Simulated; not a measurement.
# Atoms in PbO

Litharge (PbO), tetragonal, space group P4/nmm (No. 129), a = 3.987 Å and c = 5.086 Å. This is the relaxed structure, by PBEsol.

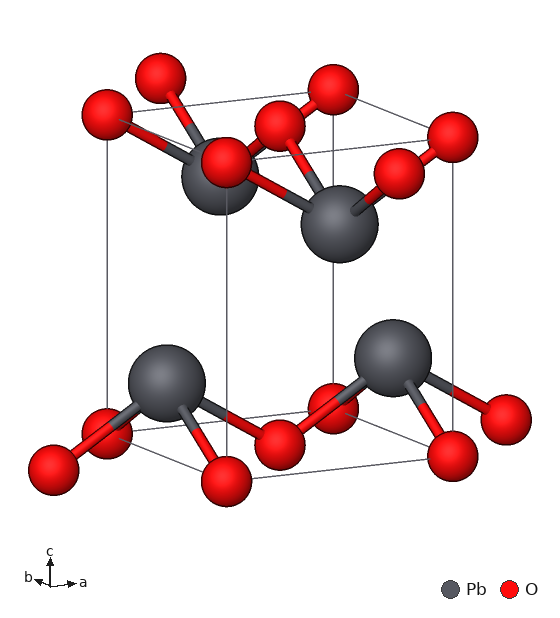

Thin lines mark the conventional cell. Atoms beyond the cell are drawn where they complete the neighbours of those inside.

Around each Pb lie four O, 2.32 Å away. Each O is bound to four Pb. The bonds drawn link the atoms into layers; none run from one layer to the next.

With 2 formula units in a cell of 80.9 Å³ the density is 9.17 g/cm³.

Cost of the run (cell relaxation, PBEsol, PbO, 4 atoms, k-mesh 8×8×6, cutoff 420 eV): 23 s of wall time on 4 threads of Arm Neoverse V2, shared host.
